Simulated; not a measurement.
# SrGaSnH: single-point calculation

SrGaSnH (4 atoms in the cell), computed with DFT r2SCAN, scalar-relativistic, plane waves, PAW, no spin polarisation.

The structure derives from an entry of the Crystallography Open Database. It belongs to a series of runs on one base structure; here: atom 1 (Sr) moved by (-0.300, +0.300) A along y and z. Figures and captions count atoms from 1; the log counts them from 0 in places.

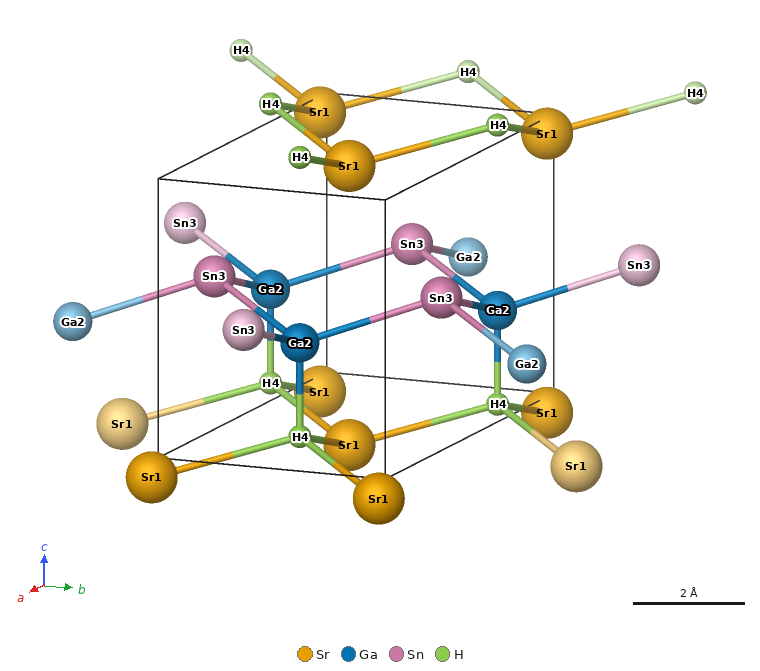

The structure (ball-and-stick view of the cell 2 times as large as that of the calculation, set on its symmetry axes, seen slightly off an axis; neighbours outside the cell are drawn fainter; atoms are numbered from 1 in the order of the input). An atom can appear more than once, as a periodic image. Near neighbours in the periodic cell (some may lie outside the picture): Sr has 3 H at 2.37 to 2.82 Å; Ga has 1 H at 1.74 Å and 3 Sn at 2.70 Å; Sn has 3 Ga at 2.70 Å; H has 1 Ga at 1.74 Å and 3 Sr at 2.37 to 2.82 Å.

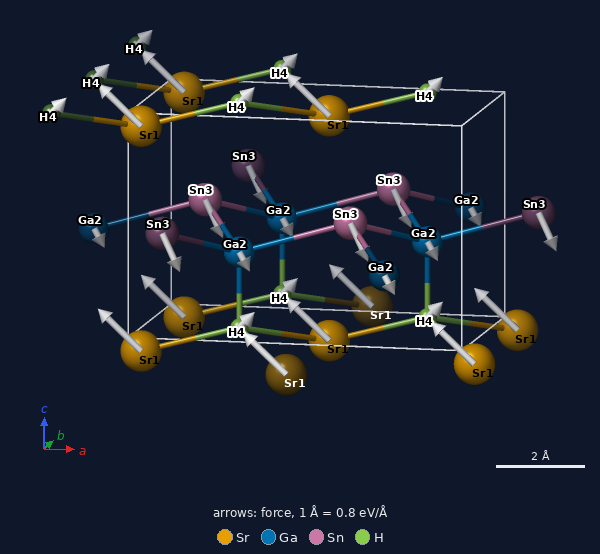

Forces on the atoms as white arrows (ball-and-stick view of the cell 2 times as large as that of the calculation, set on its symmetry axes, seen slightly off an axis; neighbours outside the cell are drawn fainter; atoms are numbered from 1 in the order of the input). The largest act on Sr1 (1.11 eV/Å); Sn3 (0.77 eV/Å); H4 (0.42 eV/Å); Ga2 (0.40 eV/Å). The geometry is not a stationary point of this energy.

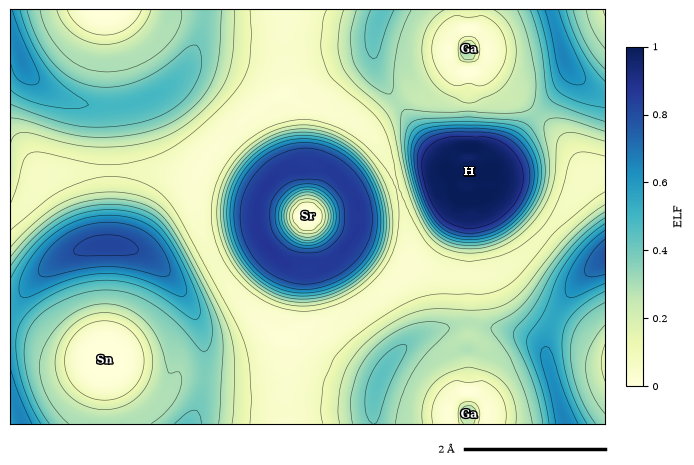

ELF on the (010) plane of the conventional cell. Atoms in the plane: Sr, Ga, Sn and H. Ga–H (1.74 Å): the ELF climbs to about 1 towards the hydrogen, as it does in any bond to H. Sr–H (2.37 Å): the ELF climbs to about 1 towards the hydrogen. The strong features right at Sr lie inside the PAW spheres (semicore, d or f shells) and say nothing about bonding. The fields are those of the smooth PAW valence density.

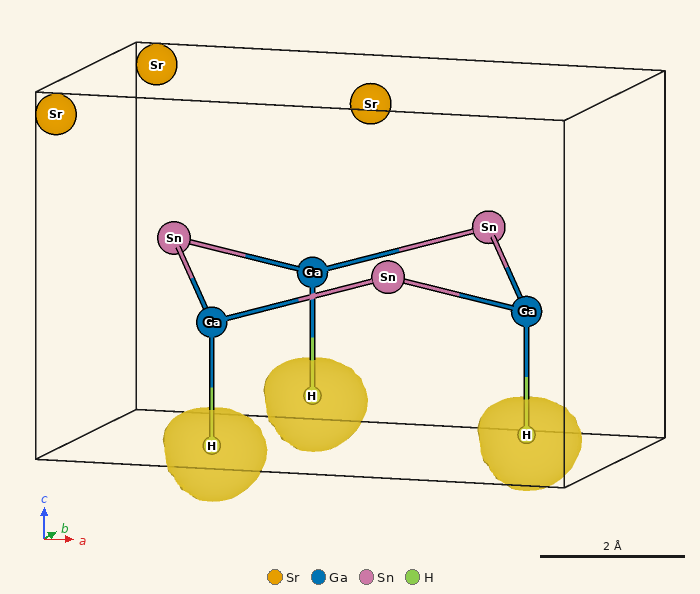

Isosurface of the ELF at 0.9 (yellow), seen slightly off an axis. Only the valence region is drawn (cores and ρ < 0.01 e/Å³ removed). Sticks mark near contacts. The outline is the cell set on symmetry axes. Values along the shortest contacts: Ga–H (1.74 Å): the ELF climbs to about 1 towards the hydrogen. Sr–H (2.37 Å): the ELF climbs to about 1 towards the hydrogen.

These pictures come from the run below.

### The input
```yaml
crystal:
  lattice:
    - [4.4829020427, 0.0, 0.0]
    - [-2.2414510213, 3.8823070516, 0.0]
    - [0.0, 0.0, 5.1912]
  atoms:
    - { symbol: Sr, position: [-0.0386368203, -0.0772736406, 0.0577901063] }
    - { symbol: Ga, position: [0.6666666667, 0.3333333333, 0.6006] }
    - { symbol: Sn, position: [0.3333333333, 0.6666666667, 0.4521] }
    - { symbol: H, position: [0.6666666667, 0.3333333333, 0.9366] }
basis:
  ecutwfc: 500
kpoints:
  mp_grid: { grid: [6, 6, 6] }
hamiltonian:
  xc: r2scan
scf:
  occupations: { method: gaussian, width: 0.05 }
output:
  forces: true
  stress: true
  eigenvalues: true
  write_density: true
  write_potential: true
  elf: true
  volumetric_format: npy
```

Launch command:
```bash
dft run input.yaml --threads 1 --pin off --max-ram 2560MiB --backend cpu --events-out ev --progress --plain --runs-dir out
```

### What the program printed
```
Engine: dft, aarch64-unknown-linux-gnu
Pseudopotentials: kind: paw
Pseudopotential: Sr, paw, valence charge 10, recommended cutoff 500 eV (meta_gga), Sr.paw
Pseudopotential: Ga, paw, valence charge 13, recommended cutoff 500 eV (meta_gga), Ga.paw
Pseudopotential: Sn, paw, valence charge 14, recommended cutoff 500 eV (meta_gga), Sn.paw
Pseudopotential: H, paw, valence charge 1, recommended cutoff 500 eV (meta_gga), H.paw
Functional definition: r2SCAN
  parameter k0 = 0.174
  parameter k1 = 0.065
  parameter a1 = 4.9479
  exchange = r2scan_x(k0 = k0, k1 = k1, a1 = a1)
  correlation = r2scan_c
Crystal: 4 atoms, lattice volume = 90.348 Å³
Basis set: ecut = 500 eV, 2305 PW (Γ), exchange–correlation on 144×144×160 points (64 copies of the dense FFT grid, shifted against one another)
Bands: 23, of which v1, the nominal top of the filled ones, is band 19 counted from 1 (18 counted from 0)
Symmetry: 2 space group operations
Space group: Cm (ITA 8), of the structure as read, at distance tolerance 4.5e-5 Å
k-points: 68 of 216 (time reversal used)
Non-local potential: Sr, projectors of the file, l = 0: 3, l = 1: 2, l = 2: 2
Non-local potential: Ga, projectors of the file, l = 0: 2, l = 1: 2, l = 2: 3, l = 3: 1
Non-local potential: Sn, projectors of the file, l = 0: 2, l = 1: 2, l = 2: 2, l = 3: 2
Non-local potential: H, projectors of the file, l = 0: 2, l = 1: 1
PAW form: soft (Blöchl's): semilocal exchange-correlation on the pseudo side does not see the compensation charge
PAW frozen core: Sr, regenerated for the run's functional (the file was generated under x = pbe(κ = 0.804, μ = 0.2195149727645171), c = pbe(β = 0.06672455060314922))
PAW frozen core: Ga, regenerated for the run's functional (the file was generated under x = pbe(κ = 0.804, μ = 0.2195149727645171), c = pbe(β = 0.06672455060314922))
PAW frozen core: Sn, regenerated for the run's functional (the file was generated under x = pbe(κ = 0.804, μ = 0.2195149727645171), c = pbe(β = 0.06672455060314922))
PAW one-centre angular grid: Sr, 302 points (default); XC on 160 Gauss nodes
PAW one-centre angular grid: Ga, 590 points (default); XC on 160 Gauss nodes
PAW one-centre angular grid: Sn, 590 points (default); XC on 249 of its mesh's 2787 points in the sphere
PAW one-centre angular grid: H, 302 points (default); XC on 160 Gauss nodes
Initial density: superposition of atomic densities (neutral atoms: chi_scale 0, normalization atom), corrected by the library's trained network
Initial wavefunctions: pseudopotential atomic-orbital guess
Functional: x = r2scan, c = r2scan; τ floored in thin density (d = 2e-4 eV/Å³)
SCF iter   1: F=—  HF=-13401.900351 eV  |F-HF|=—  |Δ(HF+E_count)|=         —  Δρ=6.07e-3  dr2=3.10e-2  dr2_τ=1.10e-2  ethr=1.77e-3  ⟨swp⟩=7.6  Hψ=9085  notcnv=0
preconditioner: auto → Resta (q_TF=auto, 2.362 Å⁻¹)  ε∞=2.8  [insulator: Δε(μ)=0.674 eV  Ē_g=17.488 eV  σ=0.050 eV  W_gap=1.00  n_scr=20 (ndim 8)  ℏωp=23.4 eV  f_vac=0.000  D(μ)=0.00/eV (n_scr^D=0)  ε∞_Penn≈2.8]
SCF iter   2: F=—  HF=-13401.950047 eV  |F-HF|=—  |Δ(HF+E_count)|=   4.97e-2  Δρ=2.48e-3  dr2=6.37e-3  dr2_τ=2.67e-4  ethr=8.15e-5  ⟨swp⟩=2.9  Hψ=3360  notcnv=0
SCF iter   3: F=—  HF=-13401.949883 eV  |F-HF|=—  |Δ(HF+E_count)|=   1.64e-4  Δρ=1.61e-3  dr2=2.07e-3  dr2_τ=8.17e-5  ethr=1.68e-5  ⟨swp⟩=2.0  Hψ=2241  notcnv=0
SCF iter   4: F=—  HF=-13401.950053 eV  |F-HF|=—  |Δ(HF+E_count)|=   1.70e-4  Δρ=2.78e-4  dr2=5.61e-5  dr2_τ=2.92e-6  ethr=5.44e-6  ⟨swp⟩=2.0  Hψ=2474  notcnv=0
SCF iter   5: F=—  HF=-13401.950074 eV  |F-HF|=—  |Δ(HF+E_count)|=   2.10e-5  Δρ=9.15e-5  dr2=8.14e-6  dr2_τ=4.78e-7  ethr=1.48e-7  ⟨swp⟩=2.0  Hψ=2853  notcnv=0
SCF iter   6: F=—  HF=-13401.950079 eV  |F-HF|=—  |Δ(HF+E_count)|=   4.89e-6  Δρ=1.99e-5  dr2=4.36e-7  dr2_τ=1.60e-8  ethr=2.14e-8  ⟨swp⟩=3.0  Hψ=2516  notcnv=0
SCF iter   7: F=-13401.950079 eV  HF=-13401.950079 eV  |F-HF|=7.83e-9  |Δ(HF+E_count)|=   3.35e-7  Δρ=4.49e-6  dr2=2.27e-8  dr2_τ=1.18e-9  ethr=2.63e-10  ⟨swp⟩=12.5  Hψ=13822  notcnv=0
SCF 1 converged in 7 iterations: F = -13401.950079 eV  dr2 = 2.27e-8
  greatest PAW one-centre occupation: 0.993 electrons in one spin orbital (limit 2), on the Ga atom at site 1 (counted from 0), in its partial waves of l = 2
SCF converged after 7 iterations
Free energy (F): -13401.950079 eV
Harris-Foulkes:  -13401.950079 eV  (|F-HF|=7.83e-9)
Internal energy: -13401.950079 eV  (E = F + TS)
E sigma→0 (E₀):  -13401.950079 eV
Fermi energy:    8.583787 eV
--- Per-component energies (eV) ---
  E_band       = -284.070464
  E_kinetic    = 561.856909
  E_local      = -3943.453354  (includes V_loc(G=0)·N_el)
  E_nonlocal   = 595.360475
  E_hartree    = 1834.488968
  E_xc         = -609.696576
  E_vxc        = -354.584719  (∫ρ·V_xc dr)
  E_paw        = -8879.854419  (= ΣΔE_a)
  E_vpaw       = -832.075215  (= ΣTr[D̂ρ^β])
  E_aug_tail   = -0.000474  (compensation charges beyond the density's cutoff)
  E_vtau       = 19.845035  (kinetic-family band-sum trace: ∫τ·v_τ [+ j·A + Jᵃ·Aᵃ] dr)
  E_ewald      = -2960.587822
  E_core_change = -0.063787  (= ΣΔE_core)
  E_smearing   = -0.000000  (= −TS)
  E_closure    = -0.000000  (closes the sum)
  Σ components = -13401.950079   (vs F -13401.950079, Δ=0.00e0)
--- Forces (eV/Å), atoms counted from 1 ---
  atom   1  Sr     0.00000000     0.81082595    -0.75284923
  atom   2  Ga    -0.00000000    -0.19363081     0.35227437
  atom   3  Sn    -0.00000000    -0.32928654     0.70134288
  atom   4  H     -0.00000000    -0.28788270    -0.30073783
  max |Σ_I F_I| component: 3.02e-5 eV/Å
--- Stress (GPa, compression-positive) ---
        0.458651      -0.000000      -0.000000
       -0.000000       0.111727      -0.389052
       -0.000000      -0.389052      -0.576398
  P = ⅓ Tr σ = -0.0020 GPa (-0.020 kbar)
--- Band table (eV; the first three rows and the last of 68) ---
  k-point 0: bands = ["-28.8706", "-13.3562", "-13.3465", "-13.2702", "-13.2582", "-13.2457", "-10.3533", "-10.2114", "-10.2030", "-7.1867", "-7.1230", "-7.1180", "-7.0907", "-7.0898", "-1.8505", "3.3423", "6.1645", "7.7275", "7.7837", "9.2483", "11.2357", "11.2604", "12.2787"]
  k-point 1: bands = ["-28.8705", "-13.3563", "-13.3465", "-13.2706", "-13.2583", "-13.2453", "-10.3616", "-10.2112", "-10.2017", "-7.1857", "-7.1230", "-7.1184", "-7.0904", "-7.0899", "-1.7382", "2.8874", "6.5883", "7.8115", "7.8989", "9.3796", "10.7680", "10.8148", "11.8021"]
  k-point 2: bands = ["-28.8703", "-13.3564", "-13.3464", "-13.2715", "-13.2583", "-13.2445", "-10.3782", "-10.2110", "-10.1991", "-7.1838", "-7.1230", "-7.1192", "-7.0902", "-7.0899", "-1.4773", "2.1350", "7.3424", "8.0048", "8.1576", "9.3865", "10.2538", "10.3398", "11.1552"]
  k-point 67: bands = ["-28.8649", "-13.3569", "-13.3367", "-13.2738", "-13.2597", "-13.2392", "-10.3284", "-10.3172", "-10.2564", "-7.1710", "-7.1312", "-7.1115", "-7.0942", "-7.0858", "0.0079", "1.5727", "4.5653", "5.6378", "7.2848", "9.6624", "10.7714", "11.3225", "12.3592"]
```

### Results in brief

- outcome: converged
- space group (tolerance 0.01 Å): Cm (8)
- electrons treated: 38
- free energy: −13401.9501 eV
- Fermi energy: 8.584 eV
- gap on the k-point mesh: 0.63 eV
- pressure: 0.00 GPa
- largest force (length of the vector): 1.106 eV/Å
- hardware: 1 thread of Arm Neoverse V1, 24 GiB of memory available, shared host
- wall time: 50 s
- peak memory: 0.59 GiB
